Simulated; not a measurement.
## Run report: Rb4LiSe4O14, field-gradient calculation (part 1 of 2)

System: Rb4LiSe4O14 (P1, 23 atoms in the cell).
Method: DFT, r2SCAN, plane-wave PAW, default files, scalar-relativistic, no spin polarisation.

The structure derives from a Materials Project entry. It belongs to a series of runs on one base structure; here: functional r2SCAN. Figures and captions count atoms from 1; the log counts them from 0 in places.

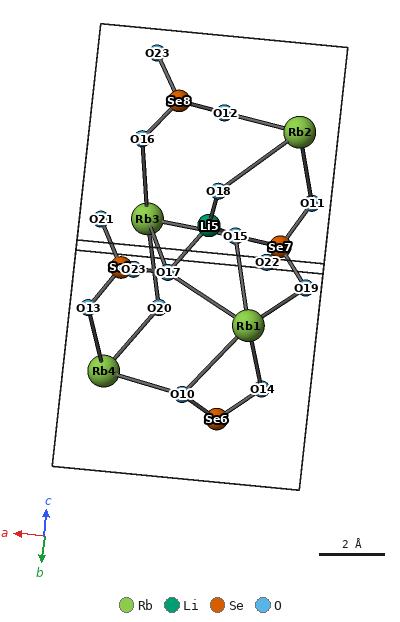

Fig. 1: The structure as given in the input (ball-and-stick view of the cell of the calculation, seen at an oblique angle; atoms are numbered from 1 in the order of the input).

### Input
```yaml
crystal:
  lattice:
    - [7.8333536283, 0.0, 0.0]
    - [-0.5745969351, 7.9755655136, 0.0]
    - [-0.7895743676, -3.7137171305, 7.4922741525]
  atoms:
    - { symbol: Rb, position: [0.276114, 0.766622, 0.474951] }
    - { symbol: Rb, position: [0.155335, 0.269694, 0.867193] }
    - { symbol: Rb, position: [0.727024, 0.241129, 0.397085] }
    - { symbol: Rb, position: [0.835558, 0.702064, 0.153614] }
    - { symbol: Li, position: [0.477897, 0.528894, 0.668779] }
    - { symbol: Se, position: [0.361766, 0.785178, 0.07095] }
    - { symbol: Se, position: [0.182273, 0.227841, 0.318962] }
    - { symbol: Se, position: [0.65212, 0.1927, 0.87954] }
    - { symbol: Se, position: [0.811486, 0.793743, 0.701155] }
    - { symbol: O, position: [0.511227, 0.880406, 0.254753] }
    - { symbol: O, position: [0.075204, 0.101375, 0.400987] }
    - { symbol: O, position: [0.465101, 0.095117, 0.753274] }
    - { symbol: O, position: [0.92576, 0.872078, 0.587038] }
    - { symbol: O, position: [0.19558, 0.668073, 0.109488] }
    - { symbol: O, position: [0.367154, 0.34142, 0.454916] }
    - { symbol: O, position: [0.783301, 0.291716, 0.793353] }
    - { symbol: O, position: [0.622769, 0.673759, 0.584662] }
    - { symbol: O, position: [0.455809, 0.618275, 0.90784] }
    - { symbol: O, position: [0.062853, 0.38502, 0.299266] }
    - { symbol: O, position: [0.642043, 0.322588, 0.09201] }
    - { symbol: O, position: [0.913437, 0.686118, 0.801098] }
    - { symbol: O, position: [0.230484, 0.089965, 0.113026] }
    - { symbol: O, position: [0.761373, 0.999555, 0.895225] }
kpoints:
  mp_grid: { grid: [5, 5, 5] }
scf:
  occupations: { method: fermi_dirac, width: 0.05 }
hamiltonian:
  xc: r2scan
  pseudopotentials: { kind: paw }
output:
  forces: true
  stress: true
  populations: true
  efg:
    quadrupole_moments_barn: { Rb: 0.1335, Li: -0.0401, O: -0.02558 }
    contact_densities: true
```

Run as:
```bash
dft run input.yaml --threads 2 --pin off --max-ram 5120MiB --backend cpu --events-out ev --progress --plain --runs-dir out
```

### Log
```
Rb: output.efg is read without spin–orbit coupling, which moves field gradients at and beside such atoms by some per cent and up to a factor of two; PAW files take it under magnetization.noncollinear and magnetization.spin_orbit
Engine: dft, x86_64-unknown-linux-gnu
Pseudopotentials: kind: paw
Pseudopotential: Rb, paw, valence charge 9, recommended cutoff 500 eV (meta_gga), Rb.paw
Pseudopotential: Li, paw, valence charge 3, recommended cutoff 500 eV (meta_gga), Li.paw
Pseudopotential: Se, paw, valence charge 16, recommended cutoff 500 eV (meta_gga), Se.paw
Pseudopotential: O, paw, valence charge 6, recommended cutoff 500 eV (meta_gga), O.paw
Functional definition: r2SCAN
  parameter k0 = 0.174
  parameter k1 = 0.065
  parameter a1 = 4.9479
  exchange = r2scan_x(k0 = k0, k1 = k1, a1 = a1)
  correlation = r2scan_c
Crystal: 23 atoms, lattice volume = 468.083 Å³
Basis set: ecut = 500 eV, 11891 PW (Γ), exchange–correlation on 240×240×256 points (64 copies of the dense FFT grid, shifted against one another)
Bands: 117, of which v1, the nominal top of the filled ones, is band 94 counted from 1 (93 counted from 0)
Symmetry: 1 space group operations
Space group: P1 (ITA 1), of the structure as read, at distance tolerance 7.8e-5 Å
k-points: 63 of 125 (time reversal used)
Non-local potential: Rb, projectors of the file, l = 0: 3, l = 1: 2, l = 2: 2
Non-local potential: Li, projectors of the file, l = 0: 3, l = 1: 2, l = 2: 1
Non-local potential: Se, projectors of the file, l = 0: 2, l = 1: 2, l = 2: 3, l = 3: 1
Non-local potential: O, projectors of the file, l = 0: 2, l = 1: 2, l = 2: 1
PAW form: soft (Blöchl's): semilocal exchange-correlation on the pseudo side does not see the compensation charge
PAW frozen core: Rb, regenerated for the run's functional (the file was generated under x = pbe(κ = 0.804, μ = 0.2195149727645171), c = pbe(β = 0.06672455060314922))
PAW frozen core: Se, regenerated for the run's functional (the file was generated under x = pbe(κ = 0.804, μ = 0.2195149727645171), c = pbe(β = 0.06672455060314922))
PAW frozen core: O, regenerated for the run's functional (the file was generated under x = pbe(κ = 0.804, μ = 0.2195149727645171), c = pbe(β = 0.06672455060314922))
PAW one-centre angular grid: Rb, 302 points (default); XC on 160 Gauss nodes
PAW one-centre angular grid: Li, 302 points (default); XC on 327 of its mesh's 2665 points in the sphere
PAW one-centre angular grid: Se, 590 points (default); XC on 160 Gauss nodes
PAW one-centre angular grid: O, 302 points (default); XC on 160 Gauss nodes
Initial density: superposition of atomic densities (neutral atoms: chi_scale 0, normalization atom), corrected by the library's trained network
Initial wavefunctions: pseudopotential atomic-orbital guess
Functional: x = r2scan, c = r2scan; τ floored in thin density (d = 2e-4 eV/Å³)
SCF iter   1: F=—  HF=-43181.397392 eV  |F-HF|=—  |Δ(HF+E_count)|=         —  Δρ=7.00e-3  dr2=2.53e-1  dr2_τ=1.06e0  ethr=1.77e-3  ⟨swp⟩=6.1  Hψ=32250  notcnv=0  defer=132
preconditioner: auto → LDOS  [metal: Δε(μ)=0.001 eV  Ē_g=14.401 eV  σ=0.050 eV  W_gap=0.00  n_scr=96 (ndim 8)  ℏωp=19.8 eV  f_vac=0.239  D(μ)=9.92/eV (n_scr^D=62)  β→1.0]
SCF iter   2: F=—  HF=-43181.714060 eV  |F-HF|=—  |Δ(HF+E_count)|=   3.17e-1  Δρ=9.04e-3  dr2=4.52e-1  dr2_τ=2.87e-2  ethr=1.35e-4  ⟨swp⟩=3.0  Hψ=13675  notcnv=0  defer=1195
SCF iter   3: F=—  HF=-43181.626984 eV  |F-HF|=—  |Δ(HF+E_count)|=   8.71e-2  Δρ=4.50e-3  dr2=1.19e-1  dr2_τ=5.99e-3  ethr=1.35e-4  ⟨swp⟩=3.8  Hψ=13474  notcnv=0  defer=1195
SCF iter   4: F=—  HF=-43181.609514 eV  |F-HF|=—  |Δ(HF+E_count)|=   1.75e-2  Δρ=2.71e-3  dr2=4.62e-2  dr2_τ=2.06e-3  ethr=6.34e-5  ⟨swp⟩=3.0  Hψ=12746  notcnv=0  defer=1195
SCF iter   5: F=—  HF=-43181.604327 eV  |F-HF|=—  |Δ(HF+E_count)|=   5.19e-3  Δρ=1.77e-3  dr2=2.54e-2  dr2_τ=3.84e-4  ethr=2.47e-5  ⟨swp⟩=2.0  Hψ=10525  notcnv=0  defer=1195
SCF iter   6: F=—  HF=-43181.602213 eV  |F-HF|=—  |Δ(HF+E_count)|=   2.11e-3  Δρ=1.53e-3  dr2=1.68e-2  dr2_τ=3.23e-4  ethr=1.36e-5  ⟨swp⟩=2.0  Hψ=7074  notcnv=0  defer=1195
SCF iter   7: F=—  HF=-43181.599932 eV  |F-HF|=—  |Δ(HF+E_count)|=   2.28e-3  Δρ=1.23e-3  dr2=8.87e-3  dr2_τ=3.05e-4  ethr=9.00e-6  ⟨swp⟩=2.0  Hψ=8631  notcnv=0  defer=1195
SCF iter   8: F=—  HF=-43181.598980 eV  |F-HF|=—  |Δ(HF+E_count)|=   9.52e-4  Δρ=9.72e-4  dr2=5.09e-3  dr2_τ=1.08e-4  ethr=4.74e-6  ⟨swp⟩=2.0  Hψ=8229  notcnv=0  defer=1195
SCF iter   9: F=—  HF=-43181.598709 eV  |F-HF|=—  |Δ(HF+E_count)|=   2.71e-4  Δρ=8.56e-4  dr2=3.95e-3  dr2_τ=8.74e-5  ethr=2.72e-6  ⟨swp⟩=2.0  Hψ=8003  notcnv=0  defer=1195
SCF iter  10: F=—  HF=-43181.598257 eV  |F-HF|=—  |Δ(HF+E_count)|=   4.52e-4  Δρ=6.85e-4  dr2=2.44e-3  dr2_τ=8.37e-5  ethr=2.11e-6  ⟨swp⟩=2.0  Hψ=8484  notcnv=0  defer=1195
SCF iter  11: F=—  HF=-43181.597829 eV  |F-HF|=—  |Δ(HF+E_count)|=   4.28e-4  Δρ=4.64e-4  dr2=1.07e-3  dr2_τ=4.69e-5  ethr=1.30e-6  ⟨swp⟩=2.0  Hψ=8549  notcnv=0  defer=1195
SCF iter  12: F=—  HF=-43181.597712 eV  |F-HF|=—  |Δ(HF+E_count)|=   1.17e-4  Δρ=2.70e-4  dr2=3.79e-4  dr2_τ=1.44e-5  ethr=5.71e-7  ⟨swp⟩=2.0  Hψ=8625  notcnv=0  defer=1195
SCF iter  13: F=—  HF=-43181.597720 eV  |F-HF|=—  |Δ(HF+E_count)|=   8.54e-6  Δρ=1.92e-4  dr2=2.05e-4  dr2_τ=6.09e-6  ethr=2.03e-7  ⟨swp⟩=2.0  Hψ=8569  notcnv=0  defer=1195
SCF iter  14: F=—  HF=-43181.597717 eV  |F-HF|=—  |Δ(HF+E_count)|=   3.17e-6  Δρ=1.69e-4  dr2=1.60e-4  dr2_τ=4.99e-6  ethr=1.10e-7  ⟨swp⟩=2.0  Hψ=8162  notcnv=0  defer=1195
SCF iter  15: F=—  HF=-43181.597707 eV  |F-HF|=—  |Δ(HF+E_count)|=   1.05e-5  Δρ=1.41e-4  dr2=1.05e-4  dr2_τ=3.20e-6  ethr=8.56e-8  ⟨swp⟩=1.9  Hψ=8422  notcnv=0  defer=1195
SCF iter  16: F=—  HF=-43181.597696 eV  |F-HF|=—  |Δ(HF+E_count)|=   1.12e-5  Δρ=1.11e-4  dr2=6.14e-5  dr2_τ=1.81e-6  ethr=5.63e-8  ⟨swp⟩=1.9  Hψ=7710  notcnv=0  defer=1195
SCF iter  17: F=—  HF=-43181.597673 eV  |F-HF|=—  |Δ(HF+E_count)|=   2.22e-5  Δρ=9.39e-5  dr2=4.17e-5  dr2_τ=1.41e-6  ethr=3.28e-8  ⟨swp⟩=1.7  Hψ=7934  notcnv=0  defer=1195
SCF iter  18: F=—  HF=-43181.597674 eV  |F-HF|=—  |Δ(HF+E_count)|=   1.93e-7  Δρ=7.09e-5  dr2=2.38e-5  dr2_τ=1.23e-6  ethr=2.23e-8  ⟨swp⟩=2.0  Hψ=8568  notcnv=0  defer=1195
SCF iter  19: F=—  HF=-43181.597671 eV  |F-HF|=—  |Δ(HF+E_count)|=   2.11e-6  Δρ=4.90e-5  dr2=1.25e-5  dr2_τ=6.11e-7  ethr=1.27e-8  ⟨swp⟩=2.0  Hψ=10093  notcnv=0  defer=1195
SCF iter  20: F=—  HF=-43181.597670 eV  |F-HF|=—  |Δ(HF+E_count)|=   9.21e-7  Δρ=3.39e-5  dr2=6.79e-6  dr2_τ=1.82e-7  ethr=6.69e-9  ⟨swp⟩=2.0  Hψ=8165  notcnv=0  defer=1187
SCF iter  21: F=—  HF=-43181.597671 eV  |F-HF|=—  |Δ(HF+E_count)|=   5.65e-8  Δρ=2.77e-5  dr2=4.98e-6  dr2_τ=8.55e-8  ethr=3.63e-9  ⟨swp⟩=1.0  Hψ=6182  notcnv=0  defer=1187
SCF iter  22: F=—  HF=-43181.597671 eV  |F-HF|=—  |Δ(HF+E_count)|=   3.22e-8  Δρ=2.51e-5  dr2=3.84e-6  dr2_τ=9.71e-8  ethr=2.66e-9  ⟨swp⟩=2.0  Hψ=7648  notcnv=0  defer=1187
SCF iter  23: F=—  HF=-43181.597670 eV  |F-HF|=—  |Δ(HF+E_count)|=   1.51e-7  Δρ=2.35e-5  dr2=3.20e-6  dr2_τ=1.07e-7  ethr=2.05e-9  ⟨swp⟩=2.0  Hψ=9820  notcnv=0  defer=1187
SCF iter  24: F=—  HF=-43181.597670 eV  |F-HF|=—  |Δ(HF+E_count)|=   5.00e-7  Δρ=1.75e-5  dr2=1.55e-6  dr2_τ=4.02e-8  ethr=1.71e-9  ⟨swp⟩=2.0  Hψ=8513  notcnv=0  defer=1187
SCF iter  25: F=—  HF=-43181.597670 eV  |F-HF|=—  |Δ(HF+E_count)|=   1.48e-7  Δρ=1.38e-5  dr2=8.86e-7  dr2_τ=2.30e-8  ethr=8.29e-10  ⟨swp⟩=2.0  Hψ=7428  notcnv=0  defer=1187
SCF iter  26: F=—  HF=-43181.597670 eV  |F-HF|=—  |Δ(HF+E_count)|=   6.75e-8  Δρ=1.18e-5  dr2=7.15e-7  dr2_τ=2.94e-8  ethr=4.74e-10  ⟨swp⟩=2.0  Hψ=8576  notcnv=0  defer=1187
SCF iter  27: F=—  HF=-43181.597670 eV  |F-HF|=—  |Δ(HF+E_count)|=   7.35e-8  Δρ=8.02e-6  dr2=3.63e-7  dr2_τ=9.68e-9  ethr=3.82e-10  ⟨swp⟩=2.0  Hψ=8744  notcnv=0  defer=1187
SCF iter  28: F=—  HF=-43181.597670 eV  |F-HF|=—  |Δ(HF+E_count)|=   1.83e-8  Δρ=6.73e-6  dr2=2.80e-7  dr2_τ=6.64e-9  ethr=1.94e-10  ⟨swp⟩=2.0  Hψ=8240  notcnv=0  defer=1187
SCF iter  29: F=—  HF=-43181.597670 eV  |F-HF|=—  |Δ(HF+E_count)|=   1.26e-8  Δρ=5.81e-6  dr2=2.07e-7  dr2_τ=4.87e-9  ethr=1.50e-10  ⟨swp⟩=2.0  Hψ=8127  notcnv=0  defer=1187
SCF iter  30: F=—  HF=-43181.597670 eV  |F-HF|=—  |Δ(HF+E_count)|=   1.89e-8  Δρ=4.91e-6  dr2=1.30e-7  dr2_τ=3.40e-9  ethr=1.11e-10  ⟨swp⟩=2.0  Hψ=7960  notcnv=0  defer=1187
SCF iter  31: F=-43181.597670 eV  HF=-43181.597670 eV  |F-HF|=6.84e-8  |Δ(HF+E_count)|=   1.09e-8  Δρ=4.38e-6  dr2=9.34e-8  dr2_τ=3.41e-9  ethr=5.35e-11  ⟨swp⟩=11.3  Hψ=33596  notcnv=0
SCF 1 converged in 31 iterations: F = -43181.597670 eV  dr2 = 9.34e-8
  greatest PAW one-centre occupation: 1.000 electrons in one spin orbital (limit 2), on the Se atom at site 8 (counted from 0), in its partial waves of l = 2
```

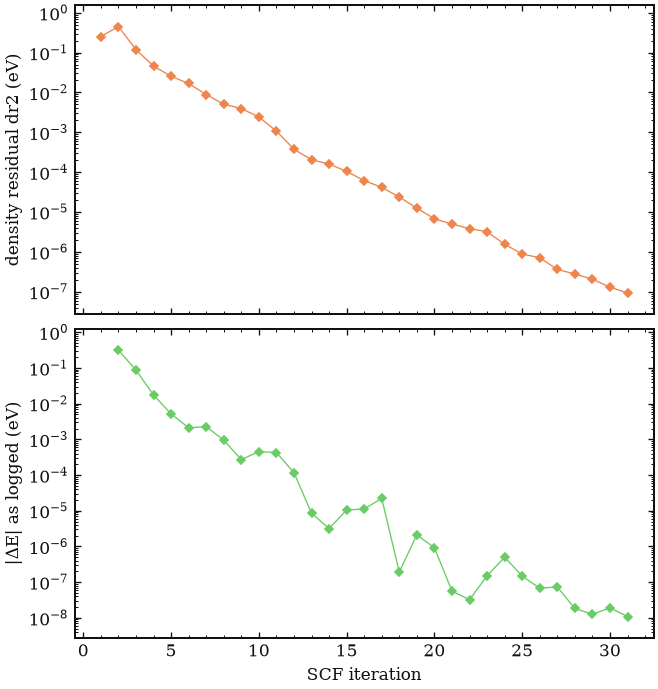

Fig. 2: Convergence of the self-consistent field: density residual dr2 and size of the energy change against the SCF iteration. The residual falls almost steadily, with no more than small rises.

```
SCF converged after 31 iterations
Free energy (F): -43181.597670 eV
Harris-Foulkes:  -43181.597670 eV  (|F-HF|=6.84e-8)
Internal energy: -43181.528666 eV  (E = F + TS)
E sigma→0 (E₀):  -43181.563168 eV
Entropy (-TS):   -0.069004 eV (-3.000 meV/atom)
Fermi energy:    2.462960 eV
--- Per-component energies (eV) ---
  E_band       = -3019.963598
  E_kinetic    = 3705.222906
  E_local      = -24206.551796  (includes V_loc(G=0)·N_el)
  E_nonlocal   = -1016.722840
  E_hartree    = 10380.507444
  E_xc         = -1914.110792
  E_vxc        = -2515.086793  (∫ρ·V_xc dr)
  E_paw        = -20529.788815  (= ΣΔE_a)
  E_vpaw       = 92.062431  (= ΣTr[D̂ρ^β])
  E_aug_tail   = 0.013340  (compensation charges beyond the density's cutoff)
  E_vtau       = 160.087476  (kinetic-family band-sum trace: ∫τ·v_τ [+ j·A + Jᵃ·Aᵃ] dr)
  E_ewald      = -9592.004150
  E_core_change = -8.093963  (= ΣΔE_core)
  E_smearing   = -0.069004  (= −TS)
  E_closure    = 0.000000  (closes the sum)
  Σ components = -43181.597670   (vs F -43181.597670, Δ=0.00e0)
--- Forces (eV/Å), atoms counted from 1 ---
  atom   1  Rb     0.00085346     0.01620954    -0.03743531
  atom   2  Rb    -0.00850086    -0.01746788     0.00888484
  atom   3  Rb    -0.00749975     0.02288980    -0.00881448
  atom   4  Rb     0.01454654     0.00222649    -0.02779071
  atom   5  Li    -0.01007442    -0.02386916     0.01778399
  atom   6  Se     0.27358860    -0.82721112     0.27307649
  atom   7  Se    -0.01110305     0.00768612     0.02537618
  atom   8  Se    -0.14420695     0.28084093     0.04140508
  atom   9  Se     0.13742523    -0.17790129    -0.13277587
  atom  10  O     -0.51977217    -0.08079996    -0.78316991
  atom  11  O      0.50613330     0.77309404    -0.40210015
  atom  12  O      0.88921438     0.15904131     0.63903025
  atom  13  O     -0.64265883    -0.66058336     0.63103885
  atom  14  O      0.72377559     0.55658586    -0.15059138
  atom  15  O     -0.69000579    -0.18701972    -0.48575984
  atom  16  O     -0.72263629    -0.74966844     0.42912084
  atom  17  O      0.77584533     0.28484176     0.60743940
  atom  18  O     -0.44300756     0.33218846     0.50534217
  atom  19  O      0.59251394    -0.78233407     0.07698262
  atom  20  O      0.25405337    -0.19178361    -1.14692832
  atom  21  O     -0.54960885     0.88182234    -0.49659283
  atom  22  O     -0.37094686     0.21060660     0.90210885
  atom  23  O     -0.04781668     0.17051045    -0.48555835
  max |Σ_I F_I| component: 1.12e-4 eV/Å
--- Stress (GPa, compression-positive) ---
       -3.921203      -0.494905      -0.156193
       -0.494904      -3.470598       0.117111
       -0.156196       0.117111      -3.979536
  P = ⅓ Tr σ = -3.7904 GPa (-37.904 kbar)
```

Cost: the run behind this (23 atoms in its input) took 27 min (wall time) on 2 threads of Intel Xeon at 2.5 GHz (Skylake/Cascade Lake), with a peak memory of 3.7 GiB. The host was shared with other jobs. The program was a development build.
